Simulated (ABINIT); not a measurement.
# A GW chain in ABINIT: BN (R3m), part 2 of 3

How does a plane-wave GW calculation on BN (R3m) run from the first input to the gap?

ABINIT 10.8.3; LDA and many-body steps on it, plane waves. Known limits of the many-body steps: not at the basis limit; coarse k mesh.

So far. Step 2 (Ground state): The gap is indirect, with the least direct gap 0.69 eV higher.

### Step 3. Bands along the symmetry lines

Level of this step: DFT, LDA, plane waves, norm-conserving pseudopotentials (ABINIT).

The cheap functional maps the bands first; the places of the edges decide which points the dearer methods must see.

run.abi reads:

```
acell 3*1.0 Angstrom
rprim 
  1.251121783212 0.722335498301 3.372934403305
  -1.251121783212 0.722335498301 3.372934403305
  -0.000000000000 -1.444670996678 3.372934403289
ntypat 2
znucl 5 7
natom 2
typat 1 2
xred 
  0.999671200000 0.999671200000 0.999671200000
  0.332761800000 0.332761800000 0.332761800000
pp_dirpath "pseudos"
pseudos "B.upf, N.upf"
ecut 36
iscf -2
irdden 1
kptopt 0
nkpt 59
kpt 
  0.00000000 0.00000000 0.00000000
  -0.06250000 -0.06250000 -0.06250000
  -0.12500000 -0.12500000 -0.12500000
  -0.18750000 -0.18750000 -0.18750000
  -0.25000000 -0.25000000 -0.25000000
  -0.31250000 -0.31250000 -0.31250000
  -0.37500000 -0.37500000 -0.37500000
  -0.43750000 -0.43750000 -0.43750000
  -0.50000000 -0.50000000 -0.50000000
  -0.50000000 -0.46215525 -0.53784475
  -0.50000000 -0.42431050 -0.57568950
  -0.50000000 -0.38646574 -0.61353426
  -0.50000000 -0.34862099 -0.65137901
  -0.50000000 -0.31077624 -0.68922376
  -0.50000000 -0.27293149 -0.72706852
  -0.50000000 -0.23508673 -0.76491327
  -0.50000000 -0.19724198 -0.80275802
  -0.19724198 0.19724198 -0.50000000
  -0.17258673 0.17258673 -0.50000000
  -0.14793149 0.14793149 -0.50000000
  -0.12327624 0.12327624 -0.50000000
  -0.09862099 0.09862099 -0.50000000
  -0.07396574 0.07396574 -0.50000000
  -0.04931050 0.04931050 -0.50000000
  -0.02465525 0.02465525 -0.50000000
  0.00000000 0.00000000 -0.50000000
  0.00000000 0.00000000 -0.43750000
  0.00000000 0.00000000 -0.37500000
  0.00000000 0.00000000 -0.31250000
  0.00000000 0.00000000 -0.25000000
  0.00000000 0.00000000 -0.18750000
  0.00000000 0.00000000 -0.12500000
  0.00000000 0.00000000 -0.06250000
  0.00000000 0.00000000 0.00000000
  0.00000000 0.04357762 -0.04357762
  0.00000000 0.08715525 -0.08715525
  0.00000000 0.13073287 -0.13073287
  0.00000000 0.17431050 -0.17431050
  0.00000000 0.21788812 -0.21788812
  0.00000000 0.26146574 -0.26146574
  0.00000000 0.30504337 -0.30504337
  -0.00000000 0.34862099 -0.34862099
  -0.34862099 0.00000000 -0.65137901
  -0.36754337 0.00000000 -0.63245663
  -0.38646574 0.00000000 -0.61353426
  -0.40538812 0.00000000 -0.59461188
  -0.42431050 0.00000000 -0.57568950
  -0.44323287 0.00000000 -0.55676713
  -0.46215525 0.00000000 -0.53784475
  -0.48107762 0.00000000 -0.51892238
  -0.50000000 0.00000000 -0.50000000
  -0.43750000 0.00000000 -0.43750000
  -0.37500000 0.00000000 -0.37500000
  -0.31250000 0.00000000 -0.31250000
  -0.25000000 0.00000000 -0.25000000
  -0.18750000 0.00000000 -0.18750000
  -0.12500000 0.00000000 -0.12500000
  -0.06250000 0.00000000 -0.06250000
  0.00000000 0.00000000 0.00000000
istwfk *1
nband 11
nbdbuf 2
tolwfr 1e-08
nstep 40
prtwf 0
prtvol 0
indata_prefix "in"
outdata_prefix "out"
tmpdata_prefix "tmp"
```

Run with:

```console
OMP_NUM_THREADS=1 mpirun -n 4 abinit run.abi > log
```

Numbers of over 12 decimals in the logs are rounded to 6 here.

The program printed:

```text
.Version 10.8.3 of ABINIT. v10.8.2 released Aug 2026.

 Symmetries : space group R3 m (#160); Bravais hR (rhombohedral)
[... echo of the input left out ...]
== DATASET  1 ==================================================================
-   mpi_nproc: 4, omp_nthreads: 1 (-1 if OMP is not activated)

--- !DatasetInfo
iteration_state: {dtset: 1, }
dimensions: {natom: 2, nkpt: 59, mband: 11, nsppol: 1, nspinor: 1, nspden: 1, mpw: 1290, }
cutoff_energies: {ecut:  36.0, pawecutdg:  -1.0, }
electrons: {nelect:   8.00000000E+00, charge:   0.00000000E+00, occopt:   1.00000000E+00, tsmear:   1.00000000E-02, }

 Real(R)+Recip(G) space primitive vectors, cartesian coordinates (Bohr,Bohr^-1):
 R(1)=  2.3642775  1.3650163  6.3739223  G(1)=  0.2114811  0.1220987  0.0522964
 R(2)= -2.3642775  1.3650163  6.3739223  G(2)= -0.2114811  0.1220987  0.0522964
 R(3)=  0.0000000 -2.7300325  6.3739223  G(3)=  0.0000000 -0.2441973  0.0522964
 Unit cell volume ucvol=  1.2342249E+02 bohr^3
 Angles (23,13,12)=  3.98719868E+01  3.98719868E+01  3.98719868E+01 degrees

 getcut: wavevector=  0.0000  0.0000  0.0000  ngfft=  40  40  40
         ecut(hartree)=     36.000   => boxcut(ratio)=   2.13691

--- Pseudopotential description ------------------------------------------------
- B Generated using ONCVPSP code by D. R. Hamann
-  5.00000   3.00000  180309                  znucl, zion, pspdat
12 -1012 1 -1 1498                            pspcod,pspxc,lmax,lloc,mmax
     nproj     2     2
  pspatm : epsatm=    3.19369156
         --- l  ekb(1:nproj) -->
             0    8.437831    1.245441
             1   -3.670611   -0.766497
 pspatm: atomic psp has been read  and splines computed

- N Generated using ONCVPSP code by D. R. Hamann
-  7.00000   5.00000  180309                  znucl, zion, pspdat
12 -1012 1 -1 1058                            pspcod,pspxc,lmax,lloc,mmax
     nproj     2     2
  pspatm : epsatm=    5.30777321
         --- l  ekb(1:nproj) -->
             0    7.408032    0.617798
[...]
pspatm: atomic psp has been read  and splines computed

--------------------------------------------------------------------------------

================================================================================
 prteigrs : about to open file out_EIG
 Non-SCF case, kpt    1 (  0.00000  0.00000  0.00000), residuals and eigenvalues=
  6.22E-09  3.49E-09  2.94E-09  9.83E-09  7.29E-09  8.81E-09  8.35E-09  8.61E-09
[...]
-5.5710E-01 -6.6414E-02  4.0270E-02  4.0270E-02  2.6749E-01  5.1694E-01
  5.1694E-01  5.6392E-01  6.3331E-01  1.0316E+00  1.0977E+00
 Non-SCF case, kpt    2 ( -0.06250 -0.06250 -0.06250), residuals and eigenvalues=
  9.78E-10  3.61E-09  7.25E-10  3.31E-09  6.32E-09  2.10E-09  6.22E-09  8.67E-09
[...]
-5.5674E-01 -7.0063E-02  4.0243E-02  4.0243E-02  2.7404E-01  5.1684E-01
[...]
4.57E-09  3.14E-09  4.39E-09  4.97E-09  3.03E-09  2.08E-09  6.92E-09  3.35E-09
[...]
-5.5569E-01 -7.9921E-02  4.0172E-02  4.0172E-02  2.9245E-01  5.1655E-01
  5.1655E-01  5.6250E-01  6.3609E-01  1.0267E+00  1.0790E+00
[...]
Non-SCF case, kpt   58 ( -0.06250  0.00000 -0.06250), residuals and eigenvalues=
[...]
-5.5412E-01 -6.4556E-02  2.8597E-02  3.4679E-02  2.7551E-01  5.1520E-01
  5.2925E-01  5.5442E-01  6.4238E-01  1.0382E+00  1.0529E+00
 Non-SCF case, kpt   59 (  0.00000  0.00000  0.00000), residuals and eigenvalues=
[...]
-5.5710E-01 -6.6414E-02  4.0270E-02  4.0270E-02  2.6749E-01  5.1694E-01
  5.1694E-01  5.6392E-01  6.3331E-01  1.0316E+00  1.0977E+00

--- !ResultsGS
iteration_state: {dtset: 1, }
comment   : Summary of ground state results
lattice_vectors:
- [  2.3642775,   1.3650163,   6.3739223, ]
- [ -2.3642775,   1.3650163,   6.3739223, ]
- [ -0.0000000,  -2.7300325,   6.3739223, ]
lattice_lengths: [   6.93397,    6.93397,    6.93397, ]
lattice_angles: [ 39.872,  39.872,  39.872, ] # degrees, (23, 13, 12)
lattice_volume:   1.2342249E+02
convergence: {deltae:  0.000E+00, res2:  0.000E+00, residm:  9.834E-09, diffor:  0.000E+00, }
etotal    :  -1.34209425E+01
entropy   :   0.00000000E+00
fermie    :   8.94291685E-02
cartesian_stress_tensor: null
pressure_GPa: null
xred      :
- [  9.9967E-01,   9.9967E-01,   9.9967E-01,  B]
- [  3.3276E-01,   3.3276E-01,   3.3276E-01,  N]
cartesian_forces: null
force_length_stats: {min: null, max: null, mean: null, }

 Integrated electronic density in atomic spheres:
 ------------------------------------------------
 Atom  Sphere_radius  Integrated_density
[...]
================================================================================

 ----iterations are completed or convergence reached----

 Mean square residual over all n,k,spin=   48.502E-10; max=  98.342E-10
 reduced coordinates (array xred) for    2 atoms
[...]
cartesian coordinates (angstrom) at end:
    1      0.000000    -7.598e-11    10.115476
    2      0.000000    -2.529e-11     3.367151
 length scales=  1.889726125908  1.889726125908  1.889726125908 bohr
              =  1.000000000000  1.000000000000  1.000000000000 angstroms
 prteigrs : about to open file out_EIG
 Eigenvalues (hartree) for nkpt=  59  k points:
 kpt#   1, nband= 11, wtk=  1.00000, kpt=  0.0000  0.0000  0.0000 (reduced coord)
[...]
kpt#   2, nband= 11, wtk=  1.00000, kpt= -0.0625 -0.0625 -0.0625 (reduced coord)
[...]
kpt#   3, nband= 11, wtk=  1.00000, kpt= -0.1250 -0.1250 -0.1250 (reduced coord)
[...]
kpt#  58, nband= 11, wtk=  1.00000, kpt= -0.0625  0.0000 -0.0625 (reduced coord)
  -0.55412   -0.06456    0.02860    0.03468    0.27551    0.51520    0.52925    0.55442
   0.64238    1.03821    1.05289
 kpt#  59, nband= 11, wtk=  1.00000, kpt=  0.0000  0.0000  0.0000 (reduced coord)
  -0.55710   -0.06641    0.04027    0.04027    0.26749    0.51694    0.51694    0.56392
   0.63331    1.03164    1.09769

== END DATASET(S) ==============================================================
================================================================================

 -outvars: echo values of variables after computation  --------
            nband          11
             nkpt          59
          spgroup         160
 [... the other variables as echoed above ...]

 Calculation completed.
```

The job ended after 5.1 s (4 MPI ranks of Arm Neoverse V2, shared host; peak memory 0.25 GiB).

Numbers from this step:

```yaml
gap: 4.076 eV
k_of_the_valence_top: -0.1479, 0.1479, -0.5
k_of_the_conduction_bottom: -0.5, 0, -0.5
least_direct_gap: 4.618 eV
```

The gap is 4.076 eV, −0.018 eV from the run before at this level.

The electronic bands at the labelled points (eV, zero at the top of the highest filled band; v1 is the highest filled band, c1 the lowest empty one):

```tsv
point	v4	v3	v2	v1	c1	c2	c3	c4
Γ	-17.61	-4.26	-1.36	-1.36	4.83	11.62	11.62	12.89
T	-17.33	-6.29	-1.37	-1.37	9.75	11.54	11.54	12.29
H2	-13.82	-8.03	-6.87	-0.44	4.66	12.11	13.85	15.78
jump to H0	-13.82	-8.03	-6.87	-0.44	4.66	12.11	13.85	15.78
L	-14.38	-8.96	-4.16	-0.66	5.12	9.91	12.68	14.67
Γ	-17.61	-4.26	-1.36	-1.36	4.83	11.62	11.62	12.89
S0	-13.76	-8.03	-7.04	-0.17	4.48	12.04	13.61	16.15
jump to S2	-13.76	-8.03	-7.04	-0.17	4.48	12.04	13.61	16.15
F	-14.31	-8.83	-4.21	-1.25	4.08	9.92	13.84	17.15
Γ	-17.61	-4.26	-1.36	-1.36	4.83	11.62	11.62	12.89
```

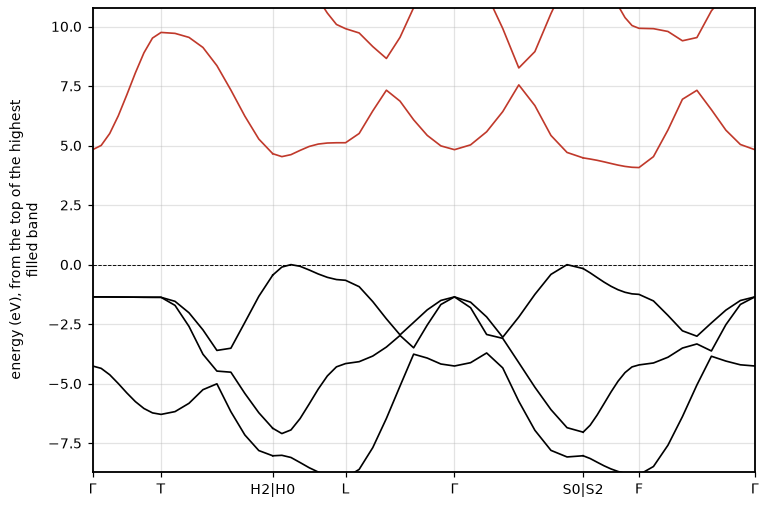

Electronic bands along the path; lines of filled and empty bands in two colours.

### Step 4. Empty states on the mesh, 4×4×4 mesh, 16 bands

The sums over transitions need many empty states on a uniform mesh; this step solves for them.

run.abi reads:

```
acell 3*1.0 Angstrom
rprim 
  1.251121783212 0.722335498301 3.372934403305
  -1.251121783212 0.722335498301 3.372934403305
  -0.000000000000 -1.444670996678 3.372934403289
ntypat 2
znucl 5 7
natom 2
typat 1 2
xred 
  0.999671200000 0.999671200000 0.999671200000
  0.332761800000 0.332761800000 0.332761800000
pp_dirpath "pseudos"
pseudos "B.upf, N.upf"
ecut 36
ngkpt 4 4 4
nshiftk 1
shiftk 0 0 0
kptopt 1
chksymbreak 0
iscf -2
irdden 1
istwfk *1
nband 16
nbdbuf 4
tolwfr 1e-09
nstep 60
prtvol 0
indata_prefix "in"
outdata_prefix "out"
tmpdata_prefix "tmp"
```

The program printed:

```text
.Version 10.8.3 of ABINIT. v10.8.2 released Aug 2026.

 Symmetries : space group R3 m (#160); Bravais hR (rhombohedral)
[... echo of the input left out ...]
== DATASET  1 ==================================================================
-   mpi_nproc: 4, omp_nthreads: 1 (-1 if OMP is not activated)

--- !DatasetInfo
iteration_state: {dtset: 1, }
dimensions: {natom: 2, nkpt: 13, mband: 16, nsppol: 1, nspinor: 1, nspden: 1, mpw: 1285, }
cutoff_energies: {ecut:  36.0, pawecutdg:  -1.0, }
electrons: {nelect:   8.00000000E+00, charge:   0.00000000E+00, occopt:   1.00000000E+00, tsmear:   1.00000000E-02, }

 Real(R)+Recip(G) space primitive vectors, cartesian coordinates (Bohr,Bohr^-1):
 R(1)=  2.3642775  1.3650163  6.3739223  G(1)=  0.2114811  0.1220987  0.0522964
 R(2)= -2.3642775  1.3650163  6.3739223  G(2)= -0.2114811  0.1220987  0.0522964
 R(3)=  0.0000000 -2.7300325  6.3739223  G(3)=  0.0000000 -0.2441973  0.0522964
 Unit cell volume ucvol=  1.2342249E+02 bohr^3
 Angles (23,13,12)=  3.98719868E+01  3.98719868E+01  3.98719868E+01 degrees

 getcut: wavevector=  0.0000  0.0000  0.0000  ngfft=  40  40  40
         ecut(hartree)=     36.000   => boxcut(ratio)=   2.13691

--- Pseudopotential description ------------------------------------------------
- B Generated using ONCVPSP code by D. R. Hamann
-  5.00000   3.00000  180309                  znucl, zion, pspdat
12 -1012 1 -1 1498                            pspcod,pspxc,lmax,lloc,mmax
     nproj     2     2
  pspatm : epsatm=    3.19369156
         --- l  ekb(1:nproj) -->
             0    8.437831    1.245441
             1   -3.670611   -0.766497
 pspatm: atomic psp has been read  and splines computed

- N Generated using ONCVPSP code by D. R. Hamann
-  7.00000   5.00000  180309                  znucl, zion, pspdat
12 -1012 1 -1 1058                            pspcod,pspxc,lmax,lloc,mmax
     nproj     2     2
  pspatm : epsatm=    5.30777321
         --- l  ekb(1:nproj) -->
             0    7.408032    0.617798
[...]
pspatm: atomic psp has been read  and splines computed

--------------------------------------------------------------------------------

================================================================================
 prteigrs : about to open file out_EIG
 Non-SCF case, kpt    1 (  0.00000  0.00000  0.00000), residuals and eigenvalues=
  1.65E-10  1.11E-10  6.98E-11  5.36E-10  1.91E-10  1.66E-10  9.50E-10  3.51E-10
  1.73E-10  3.89E-10  1.90E-10  5.03E-10  4.48E-10  5.54E-10  2.72E-10  1.12E-07
 -5.5710E-01 -6.6414E-02  4.0270E-02  4.0270E-02  2.6749E-01  5.1694E-01
  5.1694E-01  5.6392E-01  6.3331E-01  1.0316E+00  1.0965E+00  1.1589E+00
  1.1589E+00  1.2482E+00  1.2482E+00  1.4170E+00
 prteigrs : prtvol=0 or 1, do not print more k-points.

--- !ResultsGS
iteration_state: {dtset: 1, }
comment   : Summary of ground state results
lattice_vectors:
- [  2.3642775,   1.3650163,   6.3739223, ]
- [ -2.3642775,   1.3650163,   6.3739223, ]
- [ -0.0000000,  -2.7300325,   6.3739223, ]
lattice_lengths: [   6.93397,    6.93397,    6.93397, ]
lattice_angles: [ 39.872,  39.872,  39.872, ] # degrees, (23, 13, 12)
lattice_volume:   1.2342249E+02
convergence: {deltae:  0.000E+00, res2:  0.000E+00, residm:  9.890E-10, diffor:  0.000E+00, }
etotal    :  -1.34209425E+01
entropy   :   0.00000000E+00
fermie    :   8.94291685E-02
cartesian_stress_tensor: null
pressure_GPa: null
xred      :
- [  9.9967E-01,   9.9967E-01,   9.9967E-01,  B]
- [  3.3276E-01,   3.3276E-01,   3.3276E-01,  N]
cartesian_forces: null
force_length_stats: {min: null, max: null, mean: null, }

 Integrated electronic density in atomic spheres:
 ------------------------------------------------
 Atom  Sphere_radius  Integrated_density
[...]
================================================================================

 ----iterations are completed or convergence reached----

 Mean square residual over all n,k,spin=   40.550E-11; max=  98.898E-11
 reduced coordinates (array xred) for    2 atoms
       0.999671200000      0.999671200000      0.999671200000
       0.332761800000      0.332761800000      0.332761800000

 cartesian coordinates (angstrom) at end:
    1      0.000000    -7.598e-11    10.115476
    2      0.000000    -2.529e-11     3.367151
 length scales=  1.889726125908  1.889726125908  1.889726125908 bohr
              =  1.000000000000  1.000000000000  1.000000000000 angstroms
 prteigrs : about to open file out_EIG
 Eigenvalues (hartree) for nkpt=  13  k points:
 kpt#   1, nband= 16, wtk=  0.01563, kpt=  0.0000  0.0000  0.0000 (reduced coord)
  -0.55710   -0.06641    0.04027    0.04027    0.26749    0.51694    0.51694    0.56392
   0.63331    1.03164    1.09647    1.15891    1.15891    1.24824    1.24824    1.41701
 prteigrs : prtvol=0 or 1, do not print more k-points.

== END DATASET(S) ==============================================================
================================================================================

 -outvars: echo values of variables after computation  --------
            nband          16
             nkpt          13
          spgroup         160
 [... the other variables as echoed above ...]

 Calculation completed.
```

It took 2.7 s on 4 MPI ranks; peak memory 0.07 GiB; 11 s of CPU time.

Numbers from this step:

```yaml
gap: 4.679 eV
k_of_the_valence_top: -0.25, 0.25, 0
k_of_the_conduction_bottom: 0.5, 0.5, 0
least_direct_gap: 5.326 eV
k_points_computed: 13
lowest_point_of_the_top_converged_band_above_the_valence_top: 24.56 eV
```

On this mesh the gap is 4.679 eV. The earlier step found 4.093 eV, so this mesh misses an edge.

### Step 5. Screening, 4×4×4 mesh, 12 bands, screening to 87.1 eV

The RPA dielectric matrix is built and inverted for each q.

This step: RPA screening on LDA, plane waves, norm-conserving pseudopotentials.

Edit run.abi of step 4 so:

```diff
@@ -20,10 +20,11 @@
 chksymbreak 0
-iscf -2
-irdden 1
 istwfk *1
-nband 16
-nbdbuf 4
-tolwfr 1e-09
-nstep 60
-prtvol 0
+occopt 1
+irdwfk 1
+optdriver 3
+nband 12
+ecuteps 3.2
+inclvkb 2
+awtr 1
+symchi 1
 indata_prefix "in"
```

The program printed:

```text
.Version 10.8.3 of ABINIT. v10.8.2 released Aug 2026.

 Symmetries : space group R3 m (#160); Bravais hR (rhombohedral)
[... echo of the input left out ...]
== DATASET  1 ==================================================================
-   mpi_nproc: 4, omp_nthreads: 1 (-1 if OMP is not activated)

--- !DatasetInfo
iteration_state: {dtset: 1, }
dimensions: {natom: 2, nkpt: 13, mband: 12, nsppol: 1, nspinor: 1, nspden: 1, mpw: 1285, }
cutoff_energies: {ecut:  36.0, pawecutdg:  -1.0, }
electrons: {nelect:   8.00000000E+00, charge:   0.00000000E+00, occopt:   1.00000000E+00, tsmear:   1.00000000E-02, }

 SCREENING: Calculation of the susceptibility and dielectric matrices

 Based on a program developped by R.W. Godby, V. Olevano, G. Onida, and L. Reining.
 Incorporated in ABINIT by V. Olevano, G.-M. Rignanese, and M. Torrent.
.Using double precision arithmetic ; gwpc =  8

[... cell and pseudopotentials left out ...]
--------------------------------------------------------------------------------

 ==== K-mesh for the wavefunctions ====
 Number of points in the irreducible wedge :    13
[... list of points left out ...]
 Together with  6 symmetry operations and time-reversal symmetry
 yields    64 points in the full Brillouin Zone.

 ==== Q-mesh for the screening function ====
 Number of points in the irreducible wedge :    13
[... list of points left out ...]
 Together with  6 symmetry operations and time-reversal symmetry
 yields    64 points in the full Brillouin Zone.

 setmesh: FFT mesh size selected  =    24x   24x   24
          total number of points  =        13824

 vcoul_init : cutoff-mode = AUXILIARY_FUNCTION
 q-points for optical limit:   1
     1)      0.000010    0.000020    0.000030

- screening: taking advantage of time-reversal symmetry
- Maximum band index for partially occupied states nbvw = 4
- Remaining bands to be divided among processors   nbcw = 8
- Number of bands treated by each node ~2

 Number of electrons calculated from density =    8.0000; Expected =    8.0000
 average of density, n =  0.064818
 r_s =    1.5443
 omega_plasma =   24.5586 [eV]

 calculating chi0 at frequencies [eV] :
  1    0.000000E+00    0.000000E+00
  2    0.000000E+00    2.455859E+01

--------------------------------------------------------------------------------
  q-point number  1        q = ( 0.000000, 0.000000, 0.000000) [r.l.u.]
--------------------------------------------------------------------------------
[... chi0 elements left out ...]
 For q-point:  0.000010 0.000020 0.000030
  dielectric constant =   3.8691
  dielectric constant without local fields =   4.1368

  Average fulfillment of the sum rule on Im[epsilon] for q-point    1 :     24.07  [%]
[... wings left out ...]
  q-point number  2        q = ( 0.250000, 0.000000, 0.000000) [r.l.u.]
--------------------------------------------------------------------------------
[... chi0 elements left out ...]
  Average fulfillment of the sum rule on Im[epsilon] for q-point    2 :     59.10  [%]

 [... 11 further q-points ...]
```

The job ended after 2.1 s (4 MPI ranks; peak memory 0.09 GiB; 8.4 s of CPU time).

This step gave:

| Quantity | Value |
| --- | --- |
| ε∞ with local fields, on this mesh, along the program's q direction | 3.869 |
| the same without local fields | 4.137 |
| plasma frequency | 24.56 eV |
| plane waves in the screening matrix | 29 |

Local fields lower ε∞ by 6 %. On a Γ-centred mesh this coarse the value itself is usually too large, while a short band sum pulls it down.

(Continued in part 3 of 3.)

[Paths, hosts, dates, memory and timing lines, banners, echoed tables and standing remarks are left out of the program output.]

[Logs are printed without paths, hosts, clocks, repeated set-up lines and the standing remarks that a program may print on its own settings, such as how far it seeks lower states.]

[Runs of the session that timed out or met a known fault of the program may be left out.]

[Hosts, paths, dates, database ids (printed as entryN), source tags and the programs' standing remarks are cut or masked in the printed files.]

[G0W0 gaps are taken among the corrected bands and points alone; a level outside them can change the order at an edge.]

[Where the unnamed code stands beside ABINIT at settings called matched, ABINIT's density can come from a denser mesh and the files from another edition; pairs whose starting gaps differed by over 0.03 eV were left out, so agreement reads better than it is.]
